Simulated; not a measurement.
# GaN (F-43m): optical mode 2 T2, moving along [001] against strain, fitted and tested on a withheld row

System: GaN (F-43m), 1 N and 1 Ga in the cell. From the study “GaN (F-43m): modes against uniaxial strain along [110]”.

Method: DFT PBE, scalar-relativistic, plane waves, PAW; PAW set soft_1. Settings shared by all rows: cutoff 420 eV. These are harmonic frequencies at zero temperature: anharmonic shifts, linewidths and thermal expansion are left out. Only the zone centre was solved, so an instability at another wavevector cannot show here.

Without the LO-TO term; optical modes are counted from below at rest and tracked from member to member by their patterns, and modes that stay within 0.3 cm⁻¹ of each other stand once; labels, where given, are those at rest; the edges not held and the atoms are relaxed in each cell.

Computed values, one withheld:

```tsv
strain (%)	optical mode 2 T2, moving along [001] (cm⁻¹)
-4	540.87
-3	534.43
-2	528.11
-1	521.96
0	515.99
1	?
2	504.60
3	499.23
4	494.07
```

Fit the rows given and predict the optical mode 2 T2, moving along [001] at strain = 1 %.

**Law.** A mode that keeps its pattern shifts smoothly with strain, linearly at first; a cubic holds the slope and its change. In symbols, ω = c0 + c1 x + c2 x² + c3 x³, x in %, with optical mode 2 T2, moving along [001] in cm⁻¹.

**Fit.** Least squares on 8 rows gives c0 = 515.987, c1 = -5.8867, c2 = 0.092875 and c3 = 0.0022816.

```tsv
strain (%)	computed	fit	computed − fit
-4	540.87	540.874	-0.004
-3	534.43	534.421	0.009
-2	528.11	528.114	-0.004
-1	521.96	521.964	-0.004
0	515.99	515.987	0.003
2	504.60	504.603	-0.003
3	499.23	499.224	0.006
4	494.07	494.072	-0.002
```

At zero strain the mode shifts by -5.89 cm⁻¹, or -1.14 %, for each percent of strain.

**Prediction.** At strain = 1 % the law predicts 510.195 cm⁻¹. The computed value is 510.18 cm⁻¹, 0.015 below the prediction (under 0.1 % of it). The row lies between fitted rows, so this is an interpolation. The miss is 3.3 times the rms residual of the fit, 0.005.

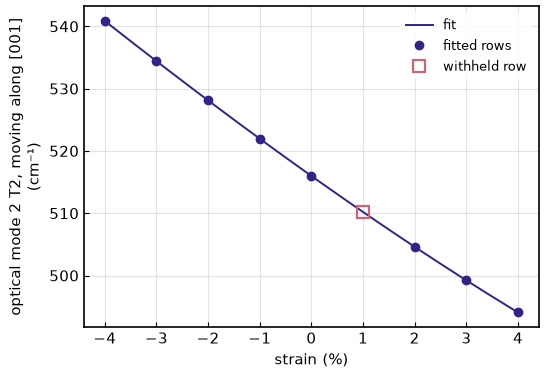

The rows, the fitted law and the withheld row.

Measured cost of this study's runs, whether or not they are used above (PBE, GaN, 2 atoms, cutoff 420 eV), all on 4 threads of Intel Xeon Platinum 8375C at 2.90GHz (Ice Lake), shared host:

| run | k-mesh | runs | wall time |
| --- | --- | --- | --- |
| cell relaxation | 10×10×10 | 1 | 3.8 s |
| cell relaxation | 16×16×16 | 9 | 2.3 to 24 s each |
| DFPT phonons | 16×16×16 | 9 | 25 to 28 s each |

[Logs are printed without paths, hosts, clocks, repeated set-up lines and the standing remarks that a program may print on its own settings, such as how far it seeks lower states.]

[Hosts, paths, dates, database ids (printed as entryN), source tags and the programs' standing remarks are cut or masked in the printed files.]
